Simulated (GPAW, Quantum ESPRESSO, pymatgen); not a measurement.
# Which functional reproduces the cell of V3Si?

The experiment: a structure determination of V3Si (Physica Status Solidi, Sectio A: Applied Research 44 499 1977; from the Crystallography Open Database) gives coordinates of symmetry Pm-3n and, in the standard setting, a = 4.7249 Å; the temperature isn't stated. Of 3 other database entries left by a screen for date, conditions and known doubts (one for each paper, copies merged, outliers from papers on other subjects dropped), 3 agree within 0.3 % on the edges; their volumes differ by -0.2 to +0.8 %. An edge of 4.7243 Å at 300 K is reported in arxiv:2309.11055. The runs start from another database entry of the same phase, one of these (a = 4.7320 Å). The calculations give a static lattice, without the thermal and zero-point expansion that the measured cell holds, so a cell somewhat smaller than measured can be the better one. How near does each level of theory come, and at what cost?

Calculated with Quantum ESPRESSO 7.5; plane-wave DFT, scalar-relativistic, without spin-orbit coupling; levels PBE, PBEsol, LDA, vdW-DF-cx, rev-vdW-DF2 and PBE-D3(BJ), program as each step says.

## (1) The starting structure

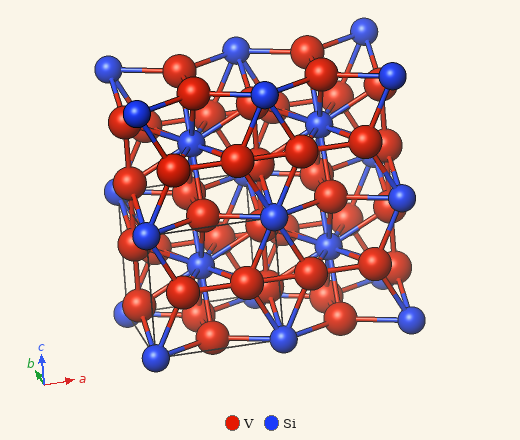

The starting structure, seen from a free direction (vanadium red, silicon blue). 2×1×2 cells are drawn. Some periodic images of atoms are drawn too.

## (2) PBE, the base run (Quantum ESPRESSO, GBRV 1.5 ultrasoft)

PBE is the base level; it sets the cell against which the other runs are read. The cutoff is 544 eV.

File pw.in:

```
&control
  calculation = 'vc-relax'
  pseudo_dir = './'
  outdir = './tmp'
  disk_io = 'none'
  tstress = .true.
  tprnfor = .true.
  forc_conv_thr = 3.89e-04
  etot_conv_thr = 1.0e-4
  nstep = 60
/
&system
  ibrav = 0
  nat = 8
  ntyp = 2
  ecutwfc = 40
  ecutrho = 240
  occupations = 'smearing'
  smearing = 'fd'
  degauss = 0.00367
  nspin = 2
  starting_magnetization(1) = 0.40
/
&electrons
  conv_thr = 4.0e-08
  mixing_beta = 0.4
  electron_maxstep = 120
/
&ions
/
&cell
  press_conv_thr = 0.15
/
ATOMIC_SPECIES
  V 50.941 v_pbe_v1.4.uspp.F.UPF
  Si 28.085 si_pbe_v1.uspp.F.UPF
CELL_PARAMETERS angstrom
  4.73200000 0.00000000 0.00000000
  0.00000000 4.73200000 0.00000000
  0.00000000 0.00000000 4.73200000
ATOMIC_POSITIONS crystal
  V 0.25000000 0.00000000 0.50000000
  V 0.50000000 0.75000000 0.00000000
  V 0.75000000 0.00000000 0.50000000
  V 0.50000000 0.25000000 0.00000000
  V 0.00000000 0.50000000 0.75000000
  V 0.00000000 0.50000000 0.25000000
  Si 0.00000000 0.00000000 0.00000000
  Si 0.50000000 0.50000000 0.50000000
K_POINTS automatic
  7 7 7 0 0 0
```

Started as:

```sh
OMP_NUM_THREADS=1 mpirun -n 4 pw.x -nk 4 -in pw.in > pw.x.log
```

The log of the run:

```text
Program PWSCF v.7.5 starts

     This program is part of the open-source Quantum ESPRESSO suite
     for quantum simulation of materials; please cite
         "P. Giannozzi et al., J. Phys.:Condens. Matter 21 395502 (2009);
         "P. Giannozzi et al., J. Phys.:Condens. Matter 29 465901 (2017);
         "P. Giannozzi et al., J. Chem. Phys. 152 154105 (2020);
          URL
     in publications or presentations arising from this work. More details at

     Parallel version (MPI & OpenMP), running on       4 processor cores
     Number of MPI processes:                 4
     Threads/MPI process:                     1

     MPI processes distributed on     1 nodes
     161166 MiB available memory on the printing compute node when the environment starts

     Current dimensions of program PWSCF are:
     Max number of different atomic species (ntypx) = 10
     Max number of k-points (npk) =  40000
     Max angular momentum in pseudopotentials (lmaxx) =  4
     Message from routine setup:
     using ibrav=0 with symmetry is DISCOURAGED, use correct ibrav instead

     K-points division:     npool     =       4
     Subspace diagonalization in iterative solution of the eigenvalue problem:
     a serial algorithm will be used

     G-vector sticks info
     --------------------
     sticks:   dense  smooth     PW     G-vecs:    dense   smooth      PW
     Sum        1533    1009    293                45025    24405    3887

     Using Slab Decomposition

     bravais-lattice index     =            0
     lattice parameter (alat)  =       8.9422  a.u.
     unit-cell volume          =     715.0408 (a.u.)^3
     number of atoms/cell      =            8
     number of atomic types    =            2
     number of electrons       =        86.00
     number of Kohn-Sham states=           52
     kinetic-energy cutoff     =      40.0000  Ry
     charge density cutoff     =     240.0000  Ry
     scf convergence threshold =      4.0E-08
     mixing beta               =       0.4000
     number of iterations used =            8  plain     mixing
     energy convergence thresh.=      1.0E-04
     force convergence thresh. =      3.9E-04
     press convergence thresh. =      1.5E-01
     Exchange-correlation= SLA  PW   PBE  PBE
                           (   1   4   3   4   0   0   0)
     nstep                     =           60

     celldm(1)=   8.942184  celldm(2)=   0.000000  celldm(3)=   0.000000
     celldm(4)=   0.000000  celldm(5)=   0.000000  celldm(6)=   0.000000

     crystal axes: (cart. coord. in units of alat)
               a(1) = (   1.000000   0.000000   0.000000 )
               a(2) = (   0.000000   1.000000   0.000000 )
               a(3) = (   0.000000   0.000000   1.000000 )

     reciprocal axes: (cart. coord. in units 2 pi/alat)
               b(1) = (  1.000000  0.000000  0.000000 )
               b(2) = (  0.000000  1.000000  0.000000 )
               b(3) = (  0.000000  0.000000  1.000000 )

     PseudoPot. # 1 for V  read from file:
     ./v_pbe_v1.4.uspp.F.UPF
     Pseudo is Ultrasoft + core correction, Zval = 13.0
     Generated by new atomic code, or converted to UPF format
     Using radial grid of  853 points,  6 beta functions with:
                l(1) =   0
                l(2) =   0
                l(3) =   1
                l(4) =   1
                l(5) =   2
                l(6) =   2
     Q(r) pseudized with  8 coefficients,  rinner =    1.100   1.100   1.100
                                                       1.100   1.100

     PseudoPot. # 2 for Si read from file:
     ./si_pbe_v1.uspp.F.UPF
     Pseudo is Ultrasoft + core correction, Zval =  4.0
     Generated by new atomic code, or converted to UPF format
     Using radial grid of  899 points,  6 beta functions with:
                l(1) =   0
                l(2) =   0
                l(3) =   1
                l(4) =   1
[...]
Q(r) pseudized with  8 coefficients,  rinner =    0.900   0.900   0.900
                                                       0.900   0.900

     atomic species   valence    mass     pseudopotential
     V                13.00    50.94100     V ( 1.00)
     Si                4.00    28.08500     Si( 1.00)

     Starting magnetic structure
     atomic species   magnetization
     V               0.400
     Si              0.000

     48 Sym. Ops., with inversion, found (24 have fractional translation)

   Cartesian axes

     site n.     atom                  positions (alat units)
         1        V      tau(   1) = (   0.2500000   0.0000000   0.5000000  )
         2        V      tau(   2) = (   0.5000000   0.7500000   0.0000000  )
         3        V      tau(   3) = (   0.7500000   0.0000000   0.5000000  )
         4        V      tau(   4) = (   0.5000000   0.2500000   0.0000000  )
         5        V      tau(   5) = (   0.0000000   0.5000000   0.7500000  )
         6        V      tau(   6) = (   0.0000000   0.5000000   0.2500000  )
         7        Si     tau(   7) = (   0.0000000   0.0000000   0.0000000  )
         8        Si     tau(   8) = (   0.5000000   0.5000000   0.5000000  )

     number of k points=    20  Fermi-Dirac smearing, width (Ry)=  0.0037
     [... k-point list left out ...]

[...]
2        V      tau(   2) = (   0.4966207   0.7449310   0.0000000  )
         3        V      tau(   3) = (   0.7449310   0.0000000   0.4966207  )
         4        V      tau(   4) = (   0.4966207   0.2483103   0.0000000  )
         5        V      tau(   5) = (   0.0000000   0.4966207   0.7449310  )
         6        V      tau(   6) = (   0.0000000   0.4966207   0.2483103  )
         7        Si     tau(   7) = (   0.0000000   0.0000000   0.0000000  )
         8        Si     tau(   8) = (   0.4966207   0.4966207   0.4966207  )

     number of k points=    20  Fermi-Dirac smearing, width (Ry)=  0.0037
     [... k-point list left out ...]

     Dense  grid:    43819 G-vectors     FFT dimensions: (  48,  48,  48)

     Smooth grid:    23847 G-vectors     FFT dimensions: (  36,  36,  36)

     Estimated max dynamical RAM per process >     117.43 MB

     Estimated total dynamical RAM >     405.54 MB

     Check: negative core charge=   -0.000007
     Generating pointlists ...

     Initial potential from superposition of free atoms

     starting charge      85.9913, renormalised to      86.0000

[...]
Starting wfcs are   68 randomized atomic wfcs

[...]
per-process dynamical memory:   101.7 Mb

     Self-consistent Calculation

[...]
c_bands:  3 eigenvalues not converged
     c_bands:  3 eigenvalues not converged
     c_bands:  2 eigenvalues not converged
     c_bands:  3 eigenvalues not converged
     c_bands:  2 eigenvalues not converged
     c_bands:  2 eigenvalues not converged
     c_bands:  1 eigenvalues not converged
[...]
total energy              =    -889.91894025 Ry
[...]
iteration #  8     ecut=    40.00 Ry     beta= 0.40
     Davidson diagonalization with overlap
     ethr =  8.88E-09,  avg # of iterations =  4.1

[...]
total cpu time spent up to now is      180.3 secs

     total energy              =    -889.91893844 Ry
     estimated scf accuracy    <       0.00002104 Ry

     total magnetization       =    -0.00 Bohr mag/cell
     absolute magnetization    =     0.00 Bohr mag/cell

     iteration #  9     ecut=    40.00 Ry     beta= 0.40
     Davidson diagonalization with overlap
     ethr =  8.88E-09,  avg # of iterations =  4.0

[...]
total cpu time spent up to now is      183.9 secs

     total energy              =    -889.91894322 Ry
     estimated scf accuracy    <       0.00000055 Ry

     total magnetization       =    -0.00 Bohr mag/cell
     absolute magnetization    =     0.00 Bohr mag/cell

     iteration # 10     ecut=    40.00 Ry     beta= 0.40
     Davidson diagonalization with overlap
     ethr =  6.34E-10,  avg # of iterations =  3.4

     negative rho (up, down):  5.073E-03 5.072E-03

     total cpu time spent up to now is      186.9 secs

     total energy              =    -889.91894336 Ry
     estimated scf accuracy    <          1.9E-09 Ry

     total magnetization       =    -0.00 Bohr mag/cell
     absolute magnetization    =     0.00 Bohr mag/cell

     iteration # 11     ecut=    40.00 Ry     beta= 0.40
     Davidson diagonalization with overlap
     ethr =  2.20E-12,  avg # of iterations =  6.9

     negative rho (up, down):  5.073E-03 5.072E-03

     total cpu time spent up to now is      191.7 secs

     total energy              =    -889.91894337 Ry
     estimated scf accuracy    <          6.4E-09 Ry

     total magnetization       =    -0.00 Bohr mag/cell
     absolute magnetization    =     0.00 Bohr mag/cell

     iteration # 12     ecut=    40.00 Ry     beta= 0.40
     Davidson diagonalization with overlap
     ethr =  2.20E-12,  avg # of iterations =  4.5

     negative rho (up, down):  5.073E-03 5.072E-03

     Magnetic moment per site  (integrated on atomic sphere of radius R)
[...]
atom   4 (R=0.206)  charge= 10.8077  magn= -0.0001
     atom   5 (R=0.206)  charge= 10.8077  magn= -0.0001
     atom   6 (R=0.206)  charge= 10.8077  magn= -0.0001
     atom   7 (R=0.231)  charge=  2.6010  magn=  0.0000
     atom   8 (R=0.231)  charge=  2.6010  magn=  0.0000

     total cpu time spent up to now is      195.6 secs

     End of self-consistent calculation
     [... eigenvalues left out ...]
     the Fermi energy is    15.8446 ev

!    total energy              =    -889.91894337 Ry
     estimated scf accuracy    <          1.8E-10 Ry
     smearing contrib. (-TS)   =      -0.00828409 Ry
     internal energy E=F+TS    =    -889.91065928 Ry

     The total energy is F=E-TS. E is the sum of the following terms:
     one-electron contribution =    -328.22373230 Ry
     hartree contribution      =     205.35876975 Ry
     xc contribution           =    -126.98817567 Ry
     ewald contribution        =    -640.05752107 Ry

     total magnetization       =    -0.00 Bohr mag/cell
     absolute magnetization    =     0.00 Bohr mag/cell

     convergence has been achieved in  12 iterations

     negative rho (up, down):  5.073E-03 5.072E-03

     Forces acting on atoms (cartesian axes, Ry/au):

[...]
atom    4 type  1   force =     0.00000000   -0.00000000    0.00000000
     atom    5 type  1   force =     0.00000000    0.00000000    0.00000000
     atom    6 type  1   force =     0.00000000    0.00000000    0.00000000
     atom    7 type  2   force =     0.00000000    0.00000000    0.00000000
     atom    8 type  2   force =     0.00000000    0.00000000    0.00000000

     Total force =     0.000000     Total SCF correction =     0.000000

     Computing stress (Cartesian axis) and pressure

     negative rho (up, down):  5.073E-03 5.072E-03
          total   stress  (Ry/bohr**3)                   (kbar)     P=        0.11
   0.00000076   0.00000000   0.00000000            0.11        0.00        0.00
   0.00000000   0.00000076   0.00000000            0.00        0.11        0.00
   0.00000000   0.00000000   0.00000076            0.00        0.00        0.11

     Message from routine punch:
     Nothing written, as per user request (disk_io='none')

     [... timings left out ...]
=------------------------------------------------------------------------------=
   JOB DONE.
=------------------------------------------------------------------------------=
```

It took 3.3 min on 4 MPI ranks of Arm Neoverse V1, shared host; peak memory 0.63 GiB; 13 min of CPU time.

Step by step:

| step | energy less that of the first step (eV) | largest force (eV/Å) | volume (Å³) |
| --- | --- | --- | --- |
| 1 | 0.0000 | 0.0000 | 105.96 |
| 2 | -0.0253 | 0.0000 | 103.92 |
| 3 | -0.0254 | 0.0000 | 103.84 |
| 4 | -0.0254 | 0.0000 | 103.82 |
| 5 | -0.0252 | 0.0000 | 103.82 |

| conventional cell, symmetrised | before | after | change |
| --- | --- | --- | --- |
| a (Å) | 4.732 | 4.700 | -0.7 % |
| b (Å) | 4.732 | 4.700 | -0.7 % |
| c (Å) | 4.732 | 4.700 | -0.7 % |
| volume (Å³/atom) | 13.24 | 12.98 | -2.0 % |

The relaxed structure:

```cif
data_structure
_symmetry_space_group_name_H-M 'P 1'
_symmetry_Int_Tables_number 1
_cell_length_a 4.7000
_cell_length_b 4.7000
_cell_length_c 4.7000
_cell_angle_alpha 90.000
_cell_angle_beta 90.000
_cell_angle_gamma 90.000
_cell_volume 103.82
loop_
_atom_site_label
_atom_site_type_symbol
_atom_site_fract_x
_atom_site_fract_y
_atom_site_fract_z
_atom_site_occupancy
V1 V 0.25000 0.00000 0.50000 1
V2 V 0.50000 0.75000 0.00000 1
V3 V 0.75000 0.00000 0.50000 1
V4 V 0.50000 0.25000 0.00000 1
V5 V 0.00000 0.50000 0.75000 1
V6 V 0.00000 0.50000 0.25000 1
Si7 Si 0.00000 0.00000 0.00000 1
Si8 Si 0.50000 0.50000 0.50000 1
```

Quantum ESPRESSO ends a cell relaxation with one calculation on a basis chosen anew, whose energy isn't comparable with those of the walk. The program keeps the symmetry of the start, so no distortion to lower symmetry was tested.

Conventional cell: a = 4.7000 Å (-0.53 %); volume 12.978 Å³ an atom; the starting moments died out.

PBE: volume error -1.6 %.

## (3) PBEsol

PBEsol weakens the gradient correction of PBE to suit densely packed solids, so it should fall between LDA and PBE.

pw.in: that of step 2 with these lines changed.

```diff
@@ -34,4 +34,4 @@
 ATOMIC_SPECIES
-  V 50.941 v_pbe_v1.4.uspp.F.UPF
-  Si 28.085 si_pbe_v1.uspp.F.UPF
+  V 50.941 v_pbesol_v1.4.uspp.F.UPF
+  Si 28.085 si_pbesol_v1.uspp.F.UPF
 CELL_PARAMETERS angstrom
```

The log of the run:

```text
[banner, memory and clock lines left out]
Program PWSCF v.7.5 starts

          URL

     Message from routine setup:
     using ibrav=0 with symmetry is DISCOURAGED, use correct ibrav instead

     G-vector sticks info

     bravais-lattice index     =            0
     lattice parameter (alat)  =       8.9422  a.u.
     unit-cell volume          =     715.0408 (a.u.)^3
     number of atoms/cell      =            8
[...]
Computing stress (Cartesian axis) and pressure

     negative rho (up, down):  4.442E-03 4.442E-03
          total   stress  (Ry/bohr**3)                   (kbar)     P=        0.15
[...]
0.00000000   0.00000105   0.00000000            0.00        0.15        0.00
   0.00000000   0.00000000   0.00000105            0.00        0.00        0.15

     Message from routine punch:
     Nothing written, as per user request (disk_io='none')

     [... timings left out ...]
[key lines of the parts left out:]
!    total energy              =    -889.31941571 Ry
total magnetization       =    -0.00 Bohr mag/cell
the Fermi energy is    16.3154 ev
convergence has been achieved in  13 iterations
```

Wall time 3.1 min (4 MPI ranks); peak memory 0.63 GiB.

Conventional cell: a = 4.6487 Å (-1.61 %); volume 12.558 Å³ an atom; the starting moments died out.

PBEsol: volume error -4.8 %, against -1.6 % for PBE; the edges move by 1.09 % at most.

## (4) LDA

LDA binds too strongly as a rule, so it should give a small cell.

pw.in: that of step 3 with these lines changed.

```diff
@@ -34,4 +34,4 @@
 ATOMIC_SPECIES
-  V 50.941 v_pbesol_v1.4.uspp.F.UPF
-  Si 28.085 si_pbesol_v1.uspp.F.UPF
+  V 50.941 v_lda_v1.4.uspp.F.UPF
+  Si 28.085 si_lda_v1.uspp.F.UPF
 CELL_PARAMETERS angstrom
```

The log of the run:

```text
[banner, memory and clock lines left out]
Program PWSCF v.7.5 starts

          URL

     Message from routine setup:
     using ibrav=0 with symmetry is DISCOURAGED, use correct ibrav instead

     G-vector sticks info

     bravais-lattice index     =            0
     lattice parameter (alat)  =       8.9422  a.u.
     unit-cell volume          =     715.0408 (a.u.)^3
     number of atoms/cell      =            8
[...]
Computing stress (Cartesian axis) and pressure

     negative rho (up, down):  3.590E-03 3.590E-03
          total   stress  (Ry/bohr**3)                   (kbar)     P=        0.17
[...]
0.00000000   0.00000115   0.00000000            0.00        0.17        0.00
   0.00000000   0.00000000   0.00000115            0.00        0.00        0.17

     Message from routine punch:
     Nothing written, as per user request (disk_io='none')

     [... timings left out ...]
[key lines of the parts left out:]
!    total energy              =    -890.05080468 Ry
total magnetization       =    -0.00 Bohr mag/cell
the Fermi energy is    16.6307 ev
convergence has been achieved in  14 iterations
```

It took 3.1 min on 4 MPI ranks; peak memory 0.64 GiB; 12 min of CPU time.

Conventional cell: a = 4.6069 Å (-2.50 %); volume 12.222 Å³ an atom; the starting moments died out.

LDA: volume error -7.3 %, against -1.6 % for PBE; the edges move by 1.98 % at most.

## (5) vdW-DF-cx

vdW-DF-cx is a nonlocal functional that holds dispersion in the density itself; it runs on the PBE potentials.

pw.in: that of step 4 with these lines changed.

```diff
@@ -20,2 +20,3 @@
   degauss = 0.00367
+  input_dft = 'vdw-df-cx'
   nspin = 2
@@ -34,4 +35,4 @@
 ATOMIC_SPECIES
-  V 50.941 v_lda_v1.4.uspp.F.UPF
-  Si 28.085 si_lda_v1.uspp.F.UPF
+  V 50.941 v_pbe_v1.4.uspp.F.UPF
+  Si 28.085 si_pbe_v1.uspp.F.UPF
 CELL_PARAMETERS angstrom
```

The log of the run:

```text
[banner, memory and clock lines left out]
Program PWSCF v.7.5 starts

          URL

     IMPORTANT: XC functional enforced from input :
     Exchange-correlation= VDW-DF-CX
                           (   1   4  27   0   1   0   0)
     Any further DFT definition will be discarded
     Please, verify this is what you really want

     Message from routine setup:
[...]
Message from routine punch:
     Nothing written, as per user request (disk_io='none')

     [... timings left out ...]
Note: The following floating-point exceptions are signalling: IEEE_UNDERFLOW_FLAG
Note: The following floating-point exceptions are signalling: IEEE_UNDERFLOW_FLAG
Note: The following floating-point exceptions are signalling: IEEE_UNDERFLOW_FLAG
Note: The following floating-point exceptions are signalling: IEEE_UNDERFLOW_FLAG
[key lines of the parts left out:]
!    total energy              =    -889.56904468 Ry
total magnetization       =    -0.00 Bohr mag/cell
the Fermi energy is    16.2330 ev
convergence has been achieved in  13 iterations
```

Wall time 3.9 min (4 MPI ranks); peak memory 0.88 GiB.

Conventional cell: a = 4.6586 Å (-1.40 %); volume 12.638 Å³ an atom; the starting moments died out.

vdW-DF-cx: volume error -4.2 %, against -1.6 % for PBE; the edges move by 0.88 % at most.

[end of part 1 of 2]

[Logs are printed without paths, hosts, clocks, repeated set-up lines and the standing remarks that a program may print on its own settings, such as how far it seeks lower states.]

[Hosts, paths, dates, database ids (printed as entryN), source tags and the programs' standing remarks are cut or masked in the printed files.]

[Quantum ESPRESSO's closing line is left out.]
